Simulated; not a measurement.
**TlBr (Pm-3m): phonons and vibrational spectra**

Aim: the vibrations of TlBr (Pm-3m), their spectra, and whether the structure is stable.

Calculated with an electronic-structure code; DFT PBE, scalar-relativistic, plane waves, PAW; PAW set soft_1.

**1. The structure**

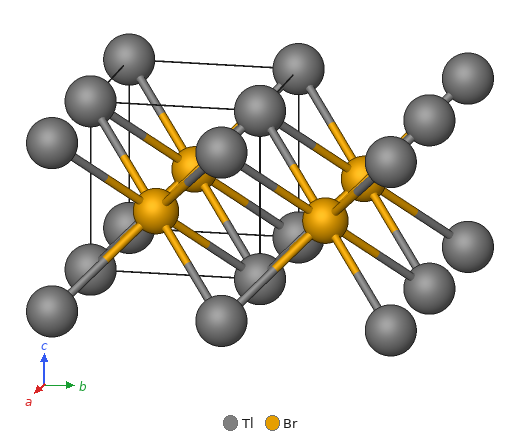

The starting structure, seen slightly off an axis (thallium grey, bromine orange). 2×2×1 cells are drawn. Some periodic images of atoms are drawn too.

**2. Relaxation**

The cell and atoms are relaxed, since residual forces and stress would shift the frequencies.

Contents of input.yaml:

```yaml
crystal:
  lattice:
    - [3.98, 0.0, 0.0]
    - [0.0, 3.98, 0.0]
    - [0.0, 0.0, 3.98]
  atoms:
    - { symbol: Tl, position: [0.0, 0.0, 0.0] }
    - { symbol: Br, position: [0.5, 0.5, 0.5] }
kpoints:
  mp_grid: { grid: [8, 8, 8] }
hamiltonian:
  xc: pbe
  pseudopotentials: { kind: paw, paw: { folder: soft_1 } }
scf:
  occupations: { method: gaussian, width: 0.02 }
output:
  forces: true
  stress: true
  eigenvalues: true
relax:
  adjacent_minimum: "off"
  f_tol: 0.005
  max_steps: 80
  cell: { stress_tol: 0.05 }
```

Command:

```console
$ dft run input.yaml --threads 4 --pin off --max-ram 10240MiB --backend cpu --events-out ev --progress --plain --runs-dir out
```

Numbers of over 12 decimals in the logs are rounded to 6 here.

The program printed:

```text
Engine: dft, aarch64-unknown-linux-gnu
Pseudopotentials: kind: paw
Pseudopotential: Tl, paw, valence charge 13, recommended cutoff 420 eV (normal), soft_1/Tl.paw
Pseudopotential: Br, paw, valence charge 7, recommended cutoff 420 eV (normal), soft_1/Br.paw
Functional definition: PBE
  parameter kappa = 0.804
  parameter beta = 0.066725
  exchange = pbe_x(kappa = kappa, mu = beta*pi^2/3)
  correlation = pbe_c(beta = beta)
Crystal: 2 atoms, lattice volume = 63.045 Å³
Basis set: ecut = 420 eV, 1237 PW (Γ), exchange–correlation on 54×54×54 points (8 copies of the dense FFT grid, shifted against one another)
Bands: 14, of which v1, the nominal top of the filled ones, is band 10 counted from 1 (9 counted from 0)
Symmetry: 48 space group operations
Space group: Pm-3m (ITA 221), of the structure as read, at distance tolerance 4.0e-5 Å
k-points: 35 of 512
Non-local potential: Tl, projectors of the file, l = 0: 2, l = 1: 2, l = 2: 2, l = 3: 1
Non-local potential: Br, projectors of the file, l = 0: 2, l = 1: 2, l = 2: 2
PAW form: soft (Blöchl's): semilocal exchange-correlation on the pseudo side does not see the compensation charge
PAW one-centre angular grid: Tl, 590 points (default); XC on 64 Gauss nodes
PAW one-centre angular grid: Br, 110 points (default); XC on 64 Gauss nodes
Initial density: superposition of atomic densities (chi_scale 0.1, normalization cell, long waves kept (reshape's long-wave potential 0.00 eV rms))
Initial wavefunctions: pseudopotential atomic-orbital guess
Functional: x = pbe(κ = 0.804, μ = 0.219515), c = pbe(β = 0.066725)
SCF iter   1: F=—  HF=-14231.578102 eV  |F-HF|=—  |Δ(HF+E_count)|=         —  Δρ=3.01e-2  dr2=1.08e0  ethr=3.10e-3  ⟨swp⟩=6.5  Hψ=2688  notcnv=0
preconditioner: auto → Resta (q_TF=auto, 2.253 Å⁻¹)  ε∞=3.4  [insulator: Δε(μ)=1.374 eV  Ē_g=13.530 eV  σ=0.020 eV  W_gap=1.00  n_scr=18 (ndim 8)  ℏωp=20.9 eV  f_vac=0.000  D(μ)=0.00/eV (n_scr^D=0)  ε∞_Penn≈3.4]
SCF iter   2: F=—  HF=-14231.212925 eV  |F-HF|=—  |Δ(HF+E_count)|=   3.65e-1  Δρ=9.27e-3  dr2=9.45e-2  ethr=3.10e-3  ⟨swp⟩=3.1  Hψ=1234  notcnv=0
SCF iter   3: F=—  HF=-14231.180866 eV  |F-HF|=—  |Δ(HF+E_count)|=   3.21e-2  Δρ=3.42e-3  dr2=7.38e-3  ethr=4.72e-4  ⟨swp⟩=2.7  Hψ=1021  notcnv=0
SCF iter   4: F=—  HF=-14231.179835 eV  |F-HF|=—  |Δ(HF+E_count)|=   1.03e-3  Δρ=4.42e-4  dr2=1.53e-4  ethr=3.69e-5  ⟨swp⟩=3.0  Hψ=1133  notcnv=0
SCF iter   5: F=—  HF=-14231.179956 eV  |F-HF|=—  |Δ(HF+E_count)|=   1.22e-4  Δρ=1.15e-4  dr2=5.53e-6  ethr=7.64e-7  ⟨swp⟩=2.0  Hψ=840  notcnv=0
SCF iter   6: F=—  HF=-14231.180003 eV  |F-HF|=—  |Δ(HF+E_count)|=   4.65e-5  Δρ=2.14e-5  dr2=2.69e-7  ethr=2.76e-8  ⟨swp⟩=2.0  Hψ=803  notcnv=0
SCF iter   7: F=-14231.180003 eV  HF=-14231.180003 eV  |F-HF|=6.59e-9  |Δ(HF+E_count)|=   4.72e-7  Δρ=3.80e-6  dr2=7.52e-9  ethr=5.00e-10  ⟨swp⟩=5.6  Hψ=2329  notcnv=0
SCF 1 converged in 7 iterations: F = -14231.180003 eV  dr2 = 7.52e-9
  greatest PAW one-centre occupation: 0.967 electrons in one spin orbital (limit 2), on the Tl atom at site 0 (counted from 0), in its partial waves of l = 2
relax step   1: F+E_penalty+E_count = -14231.18000306 eV  Δ(F+E_penalty+E_count) = +0.000e0 eV  max|allowed force component| = 4.733e-29 eV/Å  Δτ_max = 0.0000 Å  P = +1.229 GPa  Ω = 63.045 Å³  (7 SCF iters, dr2 threshold 1.00e-7 eV, accepted)
Crystal: 2 atoms, lattice volume = 64.971 Å³
Basis set: ecut = 420 eV, 1309 PW (Γ), exchange–correlation on 54×54×54 points (8 copies of the dense FFT grid, shifted against one another)
Initial density: handed on by an earlier stage of this run
Initial wavefunctions: those handed on with the density
iter 1 solved again at ethr=8.10e-6 eV; its pass at ethr=3.10e-3 eV (dr2=1.62e-3 eV) is discarded
SCF iter   1: F=—  HF=-14231.190789 eV  |F-HF|=—  |Δ(HF+E_count)|=         —  Δρ=8.96e-4  dr2=1.60e-3  ethr=8.10e-6  ⟨swp⟩=2.0  Hψ=3624  notcnv=0
preconditioner: auto → Resta (q_TF=auto, 2.242 Å⁻¹)  ε∞=3.5  [insulator: Δε(μ)=1.963 eV  Ē_g=12.947 eV  σ=0.020 eV  W_gap=1.00  n_scr=18 (ndim 8)  ℏωp=20.6 eV  f_vac=0.000  D(μ)=0.00/eV (n_scr^D=0)  ε∞_Penn≈3.5]
SCF iter   2: F=—  HF=-14231.190280 eV  |F-HF|=—  |Δ(HF+E_count)|=   5.09e-4  Δρ=4.31e-4  dr2=2.94e-4  ethr=8.01e-6  ⟨swp⟩=1.7  Hψ=538  notcnv=0
SCF iter   3: F=—  HF=-14231.190174 eV  |F-HF|=—  |Δ(HF+E_count)|=   1.06e-4  Δρ=1.49e-4  dr2=2.19e-5  ethr=1.47e-6  ⟨swp⟩=2.3  Hψ=614  notcnv=0
SCF iter   4: F=—  HF=-14231.190197 eV  |F-HF|=—  |Δ(HF+E_count)|=   2.34e-5  Δρ=2.56e-5  dr2=3.32e-7  ethr=1.09e-7  ⟨swp⟩=2.9  Hψ=857  notcnv=0
SCF iter   5: F=-14231.190197 eV  HF=-14231.190197 eV  |F-HF|=4.02e-8  |Δ(HF+E_count)|=   2.84e-7  Δρ=7.93e-6  dr2=3.58e-8  ethr=1.00e-9  ⟨swp⟩=5.2  Hψ=2368  notcnv=0
SCF 2 converged in 5 iterations: F = -14231.190197 eV  dr2 = 3.58e-8
relax step   2: F+E_penalty+E_count = -14231.19019723 eV  Δ(F+E_penalty+E_count) = -1.019e-2 eV  max|allowed force component| = 5.916e-31 eV/Å  Δτ_max = 0.0000 Å  P = +0.506 GPa  Ω = 64.971 Å³  energy of the carried Pulay correction = -1.087e-4 eV  (5 SCF iters, dr2 threshold 2.00e-7 eV, accepted)
Crystal: 2 atoms, lattice volume = 66.392 Å³
iter 1 solved again at ethr=3.93e-6 eV; its pass at ethr=3.10e-3 eV (dr2=7.87e-4 eV) is discarded
SCF iter   1: F=—  HF=-14231.192844 eV  |F-HF|=—  |Δ(HF+E_count)|=         —  Δρ=6.45e-4  dr2=8.57e-4  ethr=3.93e-6  ⟨swp⟩=2.0  Hψ=3577  notcnv=0
preconditioner: auto → Resta (q_TF=auto, 2.234 Å⁻¹)  ε∞=3.5  [insulator: Δε(μ)=2.011 eV  Ē_g=12.894 eV  σ=0.020 eV  W_gap=1.00  n_scr=18 (ndim 8)  ℏωp=20.4 eV  f_vac=0.000  D(μ)=0.00/eV (n_scr^D=0)  ε∞_Penn≈3.5]
SCF iter   2: F=—  HF=-14231.192574 eV  |F-HF|=—  |Δ(HF+E_count)|=   2.70e-4  Δρ=3.05e-4  dr2=1.51e-4  ethr=3.93e-6  ⟨swp⟩=2.0  Hψ=574  notcnv=0
SCF iter   3: F=—  HF=-14231.192545 eV  |F-HF|=—  |Δ(HF+E_count)|=   2.92e-5  Δρ=1.07e-4  dr2=1.22e-5  ethr=7.56e-7  ⟨swp⟩=2.3  Hψ=587  notcnv=0
SCF iter   4: F=-14231.192543 eV  HF=-14231.192543 eV  |F-HF|=1.34e-7  |Δ(HF+E_count)|=   2.18e-6  Δρ=1.86e-5  dr2=1.94e-7  ethr=1.00e-9  ⟨swp⟩=4.0  Hψ=2886  notcnv=0
SCF 3 converged in 4 iterations: F = -14231.192543 eV  dr2 = 1.94e-7
relax step   3: F+E_penalty+E_count = -14231.19254303 eV  Δ(F+E_penalty+E_count) = -2.346e-3 eV  max|allowed force component| = 1.643e-31 eV/Å  Δτ_max = 0.0000 Å  P = +0.050 GPa  Ω = 66.392 Å³  energy of the carried Pulay correction = -1.868e-4 eV  (4 SCF iters, dr2 threshold 2.00e-7 eV, accepted)
[...]
relax step   4: F+E_penalty+E_count = -14231.19256055 eV  Δ(F+E_penalty+E_count) = -1.752e-5 eV  max|allowed force component| = 2.449e-30 eV/Å  Δτ_max = 0.0000 Å  P = +0.002 GPa  Ω = 66.552 Å³  energy of the carried Pulay correction = -1.955e-4 eV  (4 SCF iters, dr2 threshold 6.28e-9 eV, accepted)
Basis set: ecut = 420 eV, 1309 PW (Γ), exchange–correlation on 60×60×60 points (8 copies of the dense FFT grid, shifted against one another)
Initial wavefunctions: pseudopotential atomic-orbital guess (no wavefunctions were taken with the density)
iter 1 solved again at ethr=4.13e-6 eV; its pass at ethr=3.10e-3 eV (dr2=8.25e-4 eV) is discarded
SCF iter   1: F=—  HF=-14231.192764 eV  |F-HF|=—  |Δ(HF+E_count)|=         —  Δρ=4.48e-5  dr2=2.77e-7  ethr=4.13e-6  ⟨swp⟩=2.1  Hψ=3912  notcnv=0
eigensolver tolerance schedule: the retry pair's looser diagonalisation over-reported the residual by 2983.22 of it (diagonalisation noise at an unbounded share of the residual, at the tolerance the schedule requests for it); recorded, not acted on — ethr = c·dr2/N_el stays at c = 1.0e-1
preconditioner: auto → Resta (q_TF=auto, 2.233 Å⁻¹)  ε∞=3.5  [insulator: Δε(μ)=1.999 eV  Ē_g=12.894 eV  σ=0.020 eV  W_gap=1.00  n_scr=18 (ndim 8)  ℏωp=20.4 eV  f_vac=0.001  D(μ)=0.00/eV (n_scr^D=0)  ε∞_Penn≈3.5]
SCF iter   2: F=—  HF=-14231.192767 eV  |F-HF|=—  |Δ(HF+E_count)|=   2.98e-6  Δρ=1.98e-5  dr2=4.41e-8  ethr=1.38e-9  ⟨swp⟩=3.2  Hψ=1057  notcnv=0
SCF iter   3: F=—  HF=-14231.192768 eV  |F-HF|=—  |Δ(HF+E_count)|=   2.68e-7  Δρ=9.79e-6  dr2=9.62e-9  ethr=2.20e-10  ⟨swp⟩=2.9  Hψ=850  notcnv=0
SCF iter   4: F=—  HF=-14231.192768 eV  |F-HF|=—  |Δ(HF+E_count)|=   8.38e-8  Δρ=3.77e-7  dr2=8.45e-11  ethr=4.81e-11  ⟨swp⟩=2.1  Hψ=838  notcnv=0
SCF iter   5: F=-14231.192768 eV  HF=-14231.192768 eV  |F-HF|=3.64e-12  |Δ(HF+E_count)|=  4.73e-11  Δρ=1.00e-7  dr2=6.74e-12  ethr=1.00e-12  ⟨swp⟩=5.1  Hψ=2039  notcnv=0
SCF 5 converged in 5 iterations: F = -14231.192768 eV  dr2 = 6.74e-12
relax step   5: F+E_penalty+E_count = -14231.19276768 eV  Δ(F+E_penalty+E_count) = -2.071e-4 eV  max|allowed force component| = 1.356e-30 eV/Å  Δτ_max = 0.0000 Å  P = +0.003 GPa  Ω = 66.552 Å³  stress off target by 3.31e-3 GPa  SCF on the basis re-selected at this cell (its energy is not comparable with the rows above)  (5 SCF iters)
basis re-selected at this cell: Δ(F+E_penalty+E_count) = -2.071e-4 eV, ΔP = +0.001 GPa vs the last step (what re-selecting the basis moved, of the pressure what is left beyond the Pulay correction that the steps carried, after the strain that the cell walked since its last selection, with what the two solves' SCF thresholds leave and, on support functions, any second-order correction that the steps lacked; it is no measure of the basis error at this ecutwfc). The dense FFT grid was sized anew with the basis: this SCF ran on 30×30×30 points, the steps before it on 27×27×27, so part of this shift can come from that change (see relax.cell in the input reference). [rest of the remark cut]
SCF converged after 5 iterations
Free energy (F): -14231.192768 eV
Harris-Foulkes:  -14231.192768 eV  (|F-HF|=3.64e-12)
Internal energy: -14231.192768 eV  (E = F + TS)
E sigma→0 (E₀):  -14231.192768 eV
Fermi energy:    5.531553 eV
--- Per-component energies (eV) ---
  E_band       = -50.856776
  E_kinetic    = 395.866848
  E_local      = -1172.459909  (includes V_loc(G=0)·N_el)
  E_nonlocal   = 367.427896
  E_hartree    = 416.682591
  E_xc         = -383.420944
  E_vxc        = -232.334344  (∫ρ·V_xc dr)
  E_paw        = -12497.074214  (= ΣΔE_a)
  E_vpaw       = -242.722481  (= ΣTr[D̂ρ^β])
  E_aug_tail   = -0.000043  (compensation charges beyond the density's cutoff)
  E_ewald      = -1358.214993
  E_smearing   = -0.000000  (= −TS)
  E_closure    = -0.000000  (closes the sum)
  Σ components = -14231.192768   (vs F -14231.192768, Δ=0.00e0)
--- Forces (eV/Å), atoms counted from 1 ---
  atom   1  Tl    -0.00000000     0.00000000    -0.00000000
  atom   2  Br    -0.00000000    -0.00000000    -0.00000000
  max |Σ_I F_I| component: 2.55e-30 eV/Å
--- Stress (GPa, compression-positive) ---
        0.003314       0.000000      -0.000000
        0.000000       0.003314      -0.000000
       -0.000000      -0.000000       0.003314
  P = ⅓ Tr σ = 0.0033 GPa (0.033 kbar)
--- Band table (eV; the first three rows and the last of 35) ---
  k-point 0: bands = [... 6 lower, 0.0108, 3.4595, 3.4595, 3.4595, 11.5824, 11.5824, 11.5824, 11.6894]
  k-point 1: bands = [... 6 lower, -0.0913, 3.5190, 3.5190, 3.5213, 10.2323, 11.3956, 11.3956, 11.7885]
  k-point 2: bands = [... 6 lower, -0.3400, 3.6696, 3.6696, 3.7593, 8.5964, 10.9445, 10.9445, 12.0741]
  k-point 34: bands = [... 6 lower, 1.7583, 2.8744, 2.8744, 2.8744, 6.8895, 6.8895, 6.8895, 17.0360]
--- Relaxed structure (4 steps of the walk, 4 accepted, 1 SCFs on fresh bases) ---
  F+E_penalty+E_count = -14231.19276768 eV   max|allowed force component| = 1.356e-30 eV/Å   (the final SCF, on the basis selected at the relaxed cell)
  cell:  # Å, volume = 66.5524 Å³
    - [4.052483, 0, 0]
    - [0, 4.052483, 0.0]
    - [0, 0.0, 4.052483]
  atoms:
    - { symbol: Tl, position: [0, 0, 0.0] }
    - { symbol: Br, position: [0.5, 0.5, 0.5] }
```

The job ended after 3 s (4 threads of Arm Neoverse V1, shared host; peak memory 0.35 GiB; 11 s of CPU time).

Relaxation path:

```csv
step,energy less that of the first step (eV),largest force component (eV/Å),pressure (GPa),volume (Å³)
1,0.0000,0.0000,1.23,63.04
2,-0.0102,0.0000,0.51,64.97
3,-0.0125,0.0000,0.05,66.39
4,-0.0126,0.0000,0.00,66.55
5*,-0.0128,0.0000,0.00,66.55
```

Relaxation steps marked * repeat the geometry before them on a plane-wave basis chosen anew for their cell, so energy and pressure can jump there.

Forces are held to the 48 operations that the run works with; a distortion that breaks them can't arise in this run.

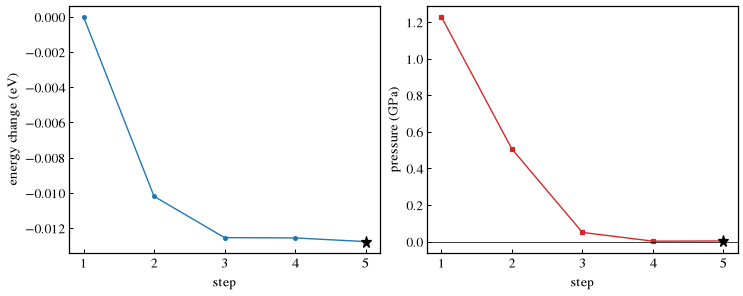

Energy and pressure along the relaxation. Stars mark steps on a basis chosen anew.

```csv
"conventional cell, symmetrised",before,after,change
a (Å),3.980,4.052,+1.8 %
b (Å),3.980,4.052,+1.8 %
c (Å),3.980,4.052,+1.8 %
volume (Å³/atom),31.52,33.28,+5.6 %
```

The relaxed structure:

```
Tl Br
1.0
     4.05248    0.00000    0.00000
     0.00000    4.05248    0.00000
     0.00000    0.00000    4.05248
Tl Br
1 1
Direct
  0.00000 0.00000 0.00000
  0.50000 0.50000 0.50000
```

Numbers from this step:

| Property | Result |
| --- | --- |
| pressure | 0.003314 GPa |
| gap on the k-mesh | 1.999 eV |
| volume per atom | 33.28 Å³ |
| direct gap on mesh | 1.999 eV |

In this step the volume went from 31.52 to 33.28 Å³/atom.

**3. Relaxing to small forces for the phonons, k-mesh 8×8×8**

Phonons need a cell at rest on their own settings, so the relaxation is repeated with tight tolerances on forces and stress, using the mesh and the filling of the phonon run that follows.

input.yaml, the sections that differ from step 2:

```yaml
crystal:
  lattice:
    - [4.0524832478, 0.0, 0.0]
    - [0.0, 4.0524832478, 0.0]
    - [0.0, 0.0, 4.0524832478]
  atoms:
    - { symbol: Tl, position: [0.0, 0.0, 0.0] }
    - { symbol: Br, position: [0.5, 0.5, 0.5] }
scf:
  occupations: { method: fixed }
relax:
  adjacent_minimum: "off"
  f_tol: 0.001
  max_steps: 60
  cell: { stress_tol: 0.01 }
# kpoints, hamiltonian, output: as in step 2
```

The program printed:

```text
[...]
Crystal: 2 atoms, lattice volume = 66.552 Å³
Basis set: ecut = 420 eV, 1309 PW (Γ), exchange–correlation on 60×60×60 points (8 copies of the dense FFT grid, shifted against one another)
Bands: 14, of which v1, the nominal top of the filled ones, is band 10 counted from 1 (9 counted from 0)
Symmetry: 48 space group operations
[...]
k-points: 35 of 512
[...]
k-point 34: bands = [... 6 lower, 1.7583, 2.8744, 2.8744, 2.8744, 6.8895, 6.8895, 6.8895, 17.0360]
--- Relaxed structure (1 steps of the walk, 1 accepted, 1 SCFs on fresh bases) ---
[...]
cell:  # Å, volume = 66.5524 Å³
    - [4.0524832478, 0.0, 0.0]
    - [0.0, 4.0524832478, 0.0]
    - [0.0, 0.0, 4.0524832478]
  atoms:
    - { symbol: Tl, position: [0.0, 0.0, 0.0] }
    - { symbol: Br, position: [0.5, 0.5, 0.5] }
[key lines of the parts left out:]
SCF converged after 9 iterations
Free energy (F): -14231.192768 eV
Fermi energy:    4.531863 eV
P = ⅓ Tr σ = 0.0033 GPa (0.033 kbar)
```

Wall time 1.5 s (4 threads); peak memory 0.35 GiB; 5.3 s of CPU time.

Little changed from the start: no atom moved by 0.005 Å and no cell edge by 0.1 %.

Numbers from this step:

```
pressure : 0.003315 GPa
```

The forces vanish by symmetry and the pressure is 0.003 GPa, within the tolerances set. The cell now holds 33.28 Å³/atom.

**4. A first phonon run**

The phonons are first tried on the mesh that the gap suggested.

input.yaml, the sections that differ from step 3:

```yaml
output:
  eigenvalues: true
phonons:
  method: dfpt
  dielectric: true
  rigid_motions: translations
# crystal, kpoints, hamiltonian, scf: as in step 3
# relax: removed
```

The program printed:

```text
[...]
Crystal: 2 atoms, lattice volume = 66.552 Å³
Basis set: ecut = 420 eV, 1309 PW (Γ), exchange–correlation on 60×60×60 points (8 copies of the dense FFT grid, shifted against one another)
Bands: 14, of which v1, the nominal top of the filled ones, is band 10 counted from 1 (9 counted from 0)
Symmetry: 48 space group operations
k-points: 75 of 512 (irreducible under 8 space group operations, time reversal used)
[...]
optical modes at Γ + LO–TO along q̂ = [1.0000, 0.0000, 0.0000]:
      ω (cm⁻¹)  modes    IR ((D/Å)²/amu)
[...]
optical modes at Γ + LO–TO along q̂ = [0.0000, 1.0000, 0.0000]:
      ω (cm⁻¹)  modes    IR ((D/Å)²/amu)
         17.58      2             3.3943
         99.31      1             1.6971
  optical modes at Γ + LO–TO along q̂ = [0.0000, 0.0000, 1.0000]:
      ω (cm⁻¹)  modes    IR ((D/Å)²/amu)
         17.58      2             3.3943
         99.31      1             1.6971
[key lines of the parts left out:]
SCF converged after 9 iterations
Free energy (F): -14231.192768 eV
Fermi energy:    4.531863 eV
```

It took 13 s on 4 threads; peak memory 0.56 GiB.

This step gave:

| Property | Result |
| --- | --- |
| sum-rule residual before enforcement | 4.89e-5 eV/Å² |
| miss of the charge sum rule | 0.003553 e |
| estimated error of the dielectric tensor | 0.01796 |
| estimated error of the Born charges | 0.01602 e |
| point group | m-3m |
| highest optical mode at the zone centre (no LO-TO term) | 17.58 cm⁻¹ |
| lowest optical zone-centre mode | 17.58 cm⁻¹ |
| mean high-frequency dielectric constant | 5.693 |
| largest Born charge (third of the trace) | 2.056 e |
| mean static dielectric constant | 181.6 |
| top of the zone-centre spectrum with the field | 99.31 cm⁻¹ |

The highest optical mode at Γ without the field comes at 17.6 cm⁻¹, but the log warns of the mesh: “the force constants stand on the 8×8×8 k-mesh, whose period is 13.28 times the interband length at k = (0.0000, 0.0000, -0.5000), direct gap 1.999 eV, under 14: take them and everything formed from them as unconverged”.

**5. Tight relaxation, k-mesh 12×12×12**

The k mesh is raised to 12×12×12 since a zone-centre run on the first mesh warned that it was too coarse for the force constants, and the cell is relaxed again on it.

input.yaml, the sections that differ from step 4:

```yaml
kpoints:
  mp_grid: { grid: [12, 12, 12] }
output:
  forces: true
  stress: true
  eigenvalues: true
relax:
  adjacent_minimum: "off"
  f_tol: 0.001
  max_steps: 60
  cell: { stress_tol: 0.01 }
# crystal, hamiltonian, scf: as in step 4
# phonons: removed
```

The program printed:

```text
[...]
Crystal: 2 atoms, lattice volume = 66.552 Å³
Basis set: ecut = 420 eV, 1309 PW (Γ), exchange–correlation on 60×60×60 points (8 copies of the dense FFT grid, shifted against one another)
Bands: 14, of which v1, the nominal top of the filled ones, is band 10 counted from 1 (9 counted from 0)
Symmetry: 48 space group operations
[...]
k-points: 84 of 1728
[...]
k-point 83: bands = [... 6 lower, 1.7583, 2.8744, 2.8744, 2.8744, 6.8895, 6.8895, 6.8895, 17.0359]
--- Relaxed structure (1 steps of the walk, 1 accepted, 1 SCFs on fresh bases) ---
[...]
cell:  # Å, volume = 66.5524 Å³
    - [4.0524832478, 0.0, 0.0]
    - [0.0, 4.0524832478, 0.0]
    - [0.0, 0.0, 4.0524832478]
  atoms:
    - { symbol: Tl, position: [0.0, 0.0, 0.0] }
    - { symbol: Br, position: [0.5, 0.5, 0.5] }
[key lines of the parts left out:]
SCF converged after 9 iterations
Free energy (F): -14231.192798 eV
Fermi energy:    4.531813 eV
P = ⅓ Tr σ = 0.0027 GPa (0.027 kbar)
```

Elapsed: 3.1 s, on 4 threads; peak memory 0.4 GiB.

Little changed from the start: no atom moved by 0.005 Å and no cell edge by 0.1 %.

This step gave:

- pressure: 0.002716 GPa

The forces vanish by symmetry and the pressure is 0.003 GPa, within the tolerances set. The cell now holds 33.28 Å³/atom.

(Continued in part 2 of 3.)

[Logs are printed without paths, hosts, clocks, repeated set-up lines and the standing remarks that a program may print on its own settings, such as how far it seeks lower states.]

[Hosts, paths, dates, database ids (printed as entryN), source tags and the programs' standing remarks are cut or masked in the printed files.]
